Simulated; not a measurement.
**CH6O2Si: geometry relaxation**

CH6O2Si, computed with RKS PBE0-D4/def2-SVP.

The input holds or restrains some coordinates. Figures and captions count atoms from 1; the log counts them from 0 in places.

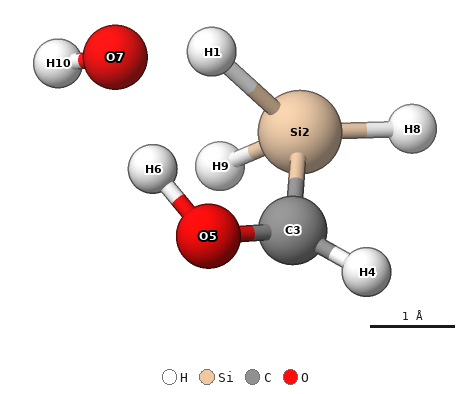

The input geometry (ball-and-stick view, seen at a tilt; atoms are numbered from 1 in the order of the input). Bond lengths as drawn: C–H 1.09 Å, C–O 1.30 Å, C–Si 1.84 Å, H–O 0.96 to 1.07 Å and H–Si 1.46 to 1.69 Å.

**Input file**
```yaml
crystal:
  periodic: [false, false, false]
  atoms:
    - {symbol: H, position_ang: [-0.192100, 0.933800, 0.756800]}
    - {symbol: Si, position_ang: [1.200700, 0.317400, 0.019400]}
    - {symbol: C, position_ang: [0.250500, -1.247400, -0.163500]}
    - {symbol: H, position_ang: [0.693000, -2.222800, 0.045400]}
    - {symbol: O, position_ang: [-1.043400, -1.294300, -0.220500]}
    - {symbol: H, position_ang: [-1.431300, -0.319000, -0.014500]}
    - {symbol: O, position_ang: [-1.530100, 1.021000, 0.580800]}
    - {symbol: H, position_ang: [2.598500, 0.046000, 0.325600]}
    - {symbol: H, position_ang: [1.102400, 1.089600, -1.222600]}
    - {symbol: H, position_ang: [-1.648200, 1.675700, -0.106900]}
basis:
  gaussian: {orbitals: def2-SVP}
hamiltonian: {xc: pbe0, dispersion: d4}
relax: {f_tol: 0.04, max_steps: 150, escape_saddle: false, constraints: [{distance: [4, 5]}, {distance: [0, 6]}, {distance: [0, 1]}, {distance: [5, 6]}]}
```

Run on 4 threads of Arm Neoverse V2, 23 GiB of memory available, shared host.

Run as:
```bash
dft run in.yaml --threads 4 --pin off --events-out ev --progress --plain --max-ram 9574MiB
```

**The program's output**
```
Functional definition: PBE0
  name "PBE0"
  cite "Adamo & Barone, J. Chem. Phys. 110, 6158 (1999) doi:10.1063/1.478522"
  cite "Perdew, Burke & Ernzerhof, Phys. Rev. Lett. 77, 3865 (1996) doi:10.1103/PhysRevLett.77.3865"
  parent pbe
  parameter a = 0.25
  parameter kappa = 0.804
  parameter beta = 0.06672455060314922
  exchange = (1 - a)*pbe_x(kappa = kappa, mu = beta*pi^2/3) + a*exact_x
  correlation = pbe_c(beta = beta)
953 factors; integrals over basis functions are off by at most 5.6e-4 eV
mean field evaluation 1: about -13082.9624 eV, gradient 5.1e1 eV
mean field evaluation 2: about -13067.3127 eV, gradient 9.9e1 eV
mean field evaluation 4: about -13087.6258 eV, gradient 9.7e0 eV
mean field evaluation 8: about -13087.8936 eV, gradient 2.1e-1 eV
mean field evaluation 16: about -13087.8937 eV, gradient 1.1e-5 eV
mean field -13087.89373482 eV, -480.9712234617 hartree, gradient 1.1e-5 eV, S^2 0.000000; 0 other end points of the search recorded, 0 dependent functions left out
the calculation of the forces begins
reference -13087.89375824 eV, -480.9712243225 hartree; 21, 21 occupied and 69, 69 virtual orbitals, 953 factors
relax step   1: F+E_penalty+E_count = -13088.03435432 eV  Δ(F+E_penalty+E_count) = +0.000e0 eV  max|allowed force component| = 1.624e0 eV/Å  Δτ_max = 0.0000 Å  (28 SCF iters, accepted)
  distance O 4 - H 5 held at 1.069632 Å   reaction = -2.7687e-1 eV/Å
  distance H 0 - O 6 held at 1.352340 Å   reaction = +1.4347e0 eV/Å
  distance H 0 - Si 1 held at 1.692217 Å   reaction = -1.4698e-1 eV/Å
  distance H 5 - O 6 held at 1.469607 Å   reaction = +7.6248e-1 eV/Å
these checks for a lower state are left out or cut short: starts, cluster_reference, orbital_swaps, neighbouring_geometries, increment
953 factors; integrals over basis functions are off by at most 6.1e-4 eV
mean field -13087.96541897 eV, -480.9738578056 hartree, gradient 8.3e-6 eV, S^2 0.000000; 0 other end points of the search recorded, 0 dependent functions left out
[... from here on the field's lines of each further geometry are left out, up to the last ...]
relax step   2: F+E_penalty+E_count = -13088.10685947 eV  Δ(F+E_penalty+E_count) = -7.251e-2 eV  max|allowed force component| = 1.068e0 eV/Å  Δτ_max = 0.1022 Å  (32 SCF iters, accepted)
relax step   3: F+E_penalty+E_count = -13088.15543640 eV  Δ(F+E_penalty+E_count) = -4.858e-2 eV  max|allowed force component| = 7.491e-1 eV/Å  Δτ_max = 0.0521 Å  (32 SCF iters, accepted)
relax step   4: F+E_penalty+E_count = -13088.14852555 eV  Δ(F+E_penalty+E_count) = +6.911e-3 eV  max|allowed force component| = 7.137e-1 eV/Å  Δτ_max = 0.0787 Å  (32 SCF iters, rejected (line search))
relax step   5: F+E_penalty+E_count = -13088.18011446 eV  Δ(F+E_penalty+E_count) = -2.468e-2 eV  max|allowed force component| = 1.933e-1 eV/Å  Δτ_max = 0.0376 Å  (32 SCF iters, accepted)
relax step   6: F+E_penalty+E_count = -13088.18487818 eV  Δ(F+E_penalty+E_count) = -4.764e-3 eV  max|allowed force component| = 1.760e-1 eV/Å  Δτ_max = 0.0816 Å  (33 SCF iters, accepted)
relax step   7: F+E_penalty+E_count = -13088.18854939 eV  Δ(F+E_penalty+E_count) = -3.671e-3 eV  max|allowed force component| = 8.521e-2 eV/Å  Δτ_max = 0.0365 Å  (31 SCF iters, accepted)
relax step   8: F+E_penalty+E_count = -13088.18934650 eV  Δ(F+E_penalty+E_count) = -7.971e-4 eV  max|allowed force component| = 5.702e-2 eV/Å  Δτ_max = 0.0120 Å  (33 SCF iters, accepted)
the calculation of the forces begins
reference -13088.04778021 eV, -480.9768845252 hartree; 21, 21 occupied and 69, 69 virtual orbitals, 953 factors
relax step   9: F+E_penalty+E_count = -13088.18947631 eV  Δ(F+E_penalty+E_count) = -1.298e-4 eV  max|allowed force component| = 3.151e-2 eV/Å  Δτ_max = 0.0093 Å  (26 SCF iters, accepted)
```

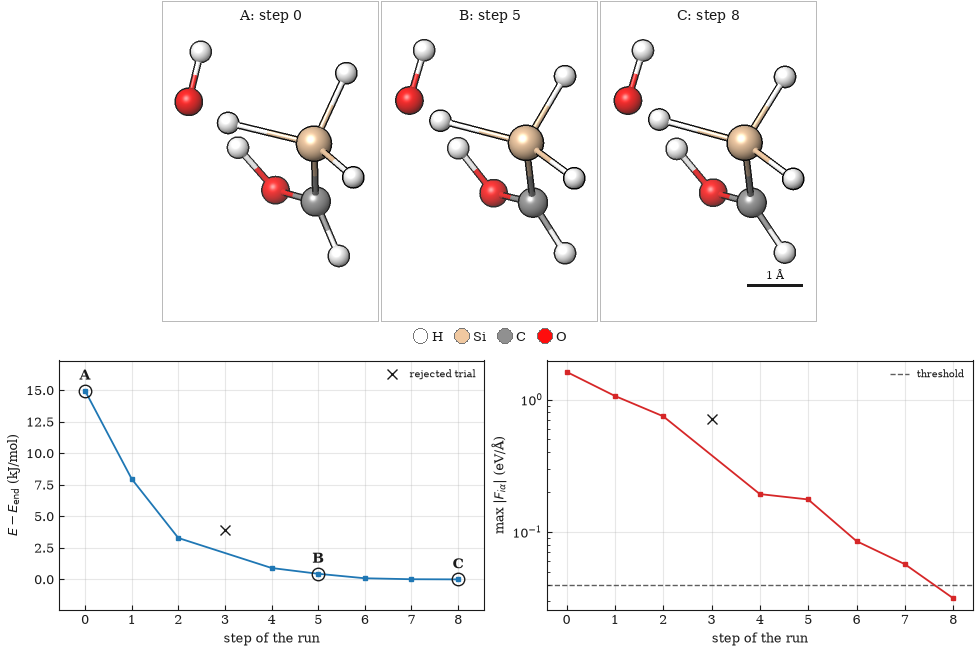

Frames of the restrained relaxation (ball-and-stick view, seen at a tilt) above the curves, on which the letters mark them (the first geometry is step 0 here and step 1 in the log).

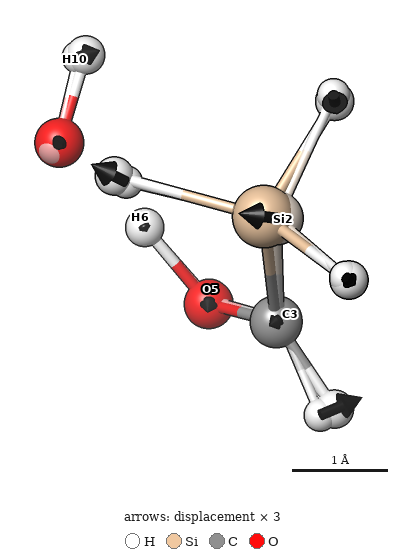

Start (faint) and end (solid) with the displacements as black arrows, magnified 3 times (ball-and-stick view, seen at a tilt). The two geometries are laid on each other by the best rigid fit. After 8 geometry steps the energy has fallen by 15.0 kJ/mol. The largest force component goes from 1.6 to 0.032 eV/Å. The line search rejected the trial step at point 3 (counted from 0) and went back. The largest move after the best rigid fit is that of H4, 0.17 Å. Largest moves by element: H 0.17 Å, Si 0.15 Å, O 0.06 Å, C 0.05 Å. Among the contacts that change: Si2–C3 1.840 → 1.902 Å, Si2–H8 1.456 → 1.501 Å, Si2–H9 1.466 → 1.506 Å, C3–O5 1.296 → 1.262 Å. Among the angles that change: C3–Si2–H9 109.2° → 99.9°, H1–Si2–H8 140.0° → 147.9°, C3–Si2–H8 111.0° → 103.9°. (Atoms are counted from 1 in the order of the input.)

```
  distance O 4 - H 5 held at 1.069632 Å   reaction = -2.6667e-1 eV/Å
  distance H 0 - O 6 held at 1.352340 Å   reaction = +1.0956e0 eV/Å
  distance H 0 - Si 1 held at 1.692217 Å   reaction = -4.4115e-1 eV/Å
  distance H 5 - O 6 held at 1.469607 Å   reaction = +8.3274e-1 eV/Å
953 factors; integrals over basis functions are off by at most 6.0e-4 eV
mean field -13088.04775610 eV, -480.9768836392 hartree, gradient 1.5e-5 eV, S^2 0.000000; 1 other end points of the search recorded, 0 dependent functions left out
the calculation of the forces begins
reference -13088.04778021 eV, -480.9768845252 hartree; 21, 21 occupied and 69, 69 virtual orbitals, 953 factors
Total energy: -13088.18950042 eV, -480.9820926469 hartree
Atom 0 at    -0.230743     1.054096     0.845423 Å, force    -1.429345     0.140380    -0.064958 eV/Å
Atom 1 at     1.162044     0.402058     0.139315 Å, force     0.370863    -0.160013    -0.179664 eV/Å
Atom 2 at     0.245593    -1.245433    -0.114289 Å, force    -0.016351     0.012139    -0.009271 eV/Å
Atom 3 at     0.733007    -2.239360    -0.119783 Å, force    -0.010393    -0.007392     0.007113 eV/Å
Atom 4 at    -1.012813    -1.315979    -0.176619 Å, force     0.131746    -0.237160    -0.047585 eV/Å
Atom 5 at    -1.414883    -0.339253    -0.007920 Å, force    -0.185845     0.999385     0.360897 eV/Å
Atom 6 at    -1.547267     1.018641     0.538287 Å, force     1.142767    -0.748186    -0.063602 eV/Å
Atom 7 at     2.598363    -0.004587     0.298853 Å, force    -0.001399    -0.003855    -0.001723 eV/Å
Atom 8 at     1.042282     0.981394    -1.245413 Å, force     0.002803    -0.004292    -0.002282 eV/Å
Atom 9 at    -1.575584     1.688423    -0.157854 Å, force    -0.004846     0.008994     0.001075 eV/Å
Dipole moment:     0.183878    -0.232289    -0.273662 e Å
```

**Trajectory as extended XYZ (Å, eV, eV/Å), 9 frames, from step=1 to step=9**
```
10
Properties=species:S:1:pos:R:3:forces:R:3 step=1 energy=-13088.03435
H    -0.1921    0.9338    0.7568   -1.7299   0.4942   0.1750
Si    1.2007    0.3174    0.0194   -0.0954   0.3225   0.1592
C     0.2505   -1.2474   -0.1635   -1.6240  -0.0589   0.1947
H     0.6930   -2.2228    0.0454    0.1722  -0.5291  -0.1121
O    -1.0434   -1.2943   -0.2205    1.3413  -0.0778   0.0659
H    -1.4313   -0.3190   -0.0145   -0.0166   0.7622   0.1041
O    -1.5301    1.0210    0.5808    1.2194  -1.2742   0.2330
H     2.5985    0.0460    0.3256    0.6782  -0.2969   0.0560
H     1.1024    1.0896   -1.2226   -0.0778   0.2490  -0.5333
H    -1.6482    1.6757   -0.1069    0.1325   0.4089  -0.3425
10
Properties=species:S:1:pos:R:3:forces:R:3 step=2 energy=-13088.10686
H    -0.2085    0.9728    0.8179   -1.5581   0.3693   0.0451
Si    1.1709    0.3533    0.0584    0.4252   0.2564   0.3733
C     0.2452   -1.2476   -0.0614   -0.7922  -0.7766  -1.0678
H     0.7170   -2.2601   -0.0305   -0.1672   0.3574   0.3036
O    -1.0280   -1.3073   -0.2054    0.8713  -0.0836   0.2958
H    -1.4257   -0.3247   -0.0627   -0.0438   0.7255   0.4124
O    -1.5335    1.0071    0.5493    1.1198  -0.6288  -0.2674
H     2.6006    0.0255    0.2970    0.1544  -0.0931  -0.0485
H     1.0353    1.0827   -1.2339   -0.0747  -0.0860  -0.1825
H    -1.5732    1.6983   -0.1287    0.0653  -0.0404   0.1360
10
Properties=species:S:1:pos:R:3:forces:R:3 step=3 energy=-13088.15544
H    -0.2126    0.9896    0.8417   -1.5553   0.1888  -0.0557
Si    1.1593    0.3658    0.0720    0.5747   0.1156   0.0532
C     0.2490   -1.2504   -0.1133   -0.7228  -0.7491  -0.0815
H     0.7161   -2.2631    0.0040   -0.1409   0.4658  -0.0698
O    -1.0255   -1.3174   -0.2005    0.7625  -0.0534   0.0036
H    -1.4190   -0.3315   -0.0694   -0.0771   0.7251   0.3971
O    -1.5308    1.0010    0.5403    1.1064  -0.4666  -0.2796
H     2.5974    0.0150    0.2865    0.0315  -0.0259  -0.0833
H     1.0171    1.0859   -1.2331   -0.0042  -0.0637  -0.0751
H    -1.5510    1.7050   -0.1282    0.0250  -0.1366   0.1912
10
Properties=species:S:1:pos:R:3:forces:R:3 step=4 energy=-13088.14853 accepted=F
H    -0.2518    0.9897    0.7735   -1.6454   0.2951   0.3547
Si    1.1789    0.3695    0.1164    0.3666  -0.1152  -0.3060
C     0.2397   -1.2576   -0.1067    0.7137   0.2214   0.0087
H     0.7525   -2.2361   -0.0167   -0.2478  -0.1007  -0.0390
O    -1.0130   -1.3143   -0.1828   -0.2930  -0.2888  -0.0742
H    -1.4066   -0.3281   -0.0542   -0.2941   0.8430   0.3283
O    -1.5821    1.0087    0.5308    1.5729  -0.7375  -0.1785
H     2.6226   -0.0308    0.2526   -0.1112   0.0297   0.0463
H     1.0423    1.0581   -1.2126    0.0183  -0.0899  -0.0769
H    -1.5825    1.7408   -0.1002   -0.0799  -0.0573  -0.0634
10
Properties=species:S:1:pos:R:3:forces:R:3 step=5 energy=-13088.18011
H    -0.2308    1.0000    0.8419   -1.5227   0.1999  -0.0155
Si    1.1612    0.3822    0.1041    0.4543  -0.0827  -0.1669
C     0.2424   -1.2521   -0.1118    0.0659  -0.1933   0.0296
H     0.7288   -2.2489   -0.0162   -0.1248   0.1582  -0.0714
O    -1.0176   -1.3187   -0.1977    0.1419  -0.1721  -0.0385
H    -1.4140   -0.3342   -0.0643   -0.1700   0.8452   0.3761
O    -1.5472    1.0023    0.5322    1.2151  -0.6004  -0.1670
H     2.6038    0.0029    0.2698   -0.0357  -0.0064  -0.0169
H     1.0235    1.0490   -1.2372   -0.0013  -0.0592   0.0026
H    -1.5499    1.7176   -0.1209   -0.0228  -0.0892   0.0678
10
Properties=species:S:1:pos:R:3:forces:R:3 step=6 energy=-13088.18488
H    -0.2338    1.0305    0.8486   -1.4511   0.1561  -0.0714
Si    1.1594    0.3937    0.1293    0.3972  -0.0790  -0.1854
C     0.2485   -1.2469   -0.1202   -0.1760  -0.0108   0.1372
H     0.7333   -2.2408   -0.0973    0.0011  -0.0311  -0.0142
O    -1.0127   -1.3187   -0.1616    0.1413  -0.2531  -0.2063
H    -1.4236   -0.3400   -0.0303   -0.0768   0.9161   0.4475
O    -1.5474    1.0140    0.5276    1.1488  -0.7203  -0.0377
H     2.5978    0.0048    0.2923    0.0288  -0.0197  -0.0165
H     1.0288    0.9994   -1.2401    0.0128   0.0209  -0.0279
H    -1.5503    1.7040   -0.1484   -0.0260   0.0208  -0.0252
10
Properties=species:S:1:pos:R:3:forces:R:3 step=7 energy=-13088.18855
H    -0.2293    1.0585    0.8461   -1.4330   0.1208  -0.0844
Si    1.1601    0.3964    0.1427    0.4553  -0.1012  -0.2345
C     0.2448   -1.2495   -0.1136   -0.0093   0.0204  -0.0073
H     0.7317   -2.2433   -0.1175   -0.0025  -0.0136   0.0012
O    -1.0135   -1.3198   -0.1756    0.1008  -0.2268  -0.0314
H    -1.4149   -0.3427   -0.0069   -0.1779   0.9959   0.3235
O    -1.5439    1.0186    0.5313    1.1201  -0.7371  -0.0211
H     2.6026   -0.0034    0.2912   -0.0533  -0.0111   0.0158
H     1.0469    0.9901   -1.2397   -0.0177  -0.0351   0.0389
H    -1.5844    1.6951   -0.1579    0.0177  -0.0123  -0.0008
10
Properties=species:S:1:pos:R:3:forces:R:3 step=8 energy=-13088.18935
H    -0.2301    1.0515    0.8459   -1.4345   0.1435  -0.0692
Si    1.1635    0.4021    0.1390    0.3704  -0.1659  -0.1914
C     0.2449   -1.2448   -0.1146    0.0406   0.0134   0.0043
H     0.7294   -2.2398   -0.1147    0.0194  -0.0083  -0.0030
O    -1.0123   -1.3172   -0.1762    0.0336  -0.2353  -0.0406
H    -1.4197   -0.3427   -0.0075   -0.1443   1.0089   0.3390
O    -1.5458    1.0172    0.5351    1.1309  -0.7508  -0.0370
H     2.6009   -0.0051    0.2946   -0.0154  -0.0028   0.0010
H     1.0434    0.9901   -1.2424    0.0010  -0.0131   0.0036
H    -1.5743    1.6887   -0.1592   -0.0016   0.0104  -0.0066
10
Properties=species:S:1:pos:R:3:forces:R:3 step=9 energy=-13088.18948
H    -0.2307    1.0541    0.8454   -1.4293   0.1404  -0.0650
Si    1.1620    0.4021    0.1393    0.3709  -0.1600  -0.1797
C     0.2456   -1.2454   -0.1143   -0.0164   0.0121  -0.0093
H     0.7330   -2.2394   -0.1198   -0.0104  -0.0074   0.0071
O    -1.0128   -1.3160   -0.1766    0.1317  -0.2372  -0.0476
H    -1.4149   -0.3393   -0.0079   -0.1858   0.9994   0.3609
O    -1.5473    1.0186    0.5383    1.1428  -0.7482  -0.0636
H     2.5984   -0.0046    0.2989   -0.0014  -0.0039  -0.0017
H     1.0423    0.9814   -1.2454    0.0028  -0.0043  -0.0023
H    -1.5756    1.6884   -0.1579   -0.0048   0.0090   0.0011
```

**Summary**

- outcome: converged under the restraints of the input
- total energy: −13088.1895 eV
- mean-field energy: −13088.0478 eV
- dispersion energy: −0.1417 eV
- SCF solution under orbital rotations: stable
- largest force (length of the vector) at the end, held atoms and coordinates included: 1.438 eV/Å
- dipole moment: 1.94 D
- wall time: 10 s (CPU time 34 s)
- peak memory: 0.18 GiB
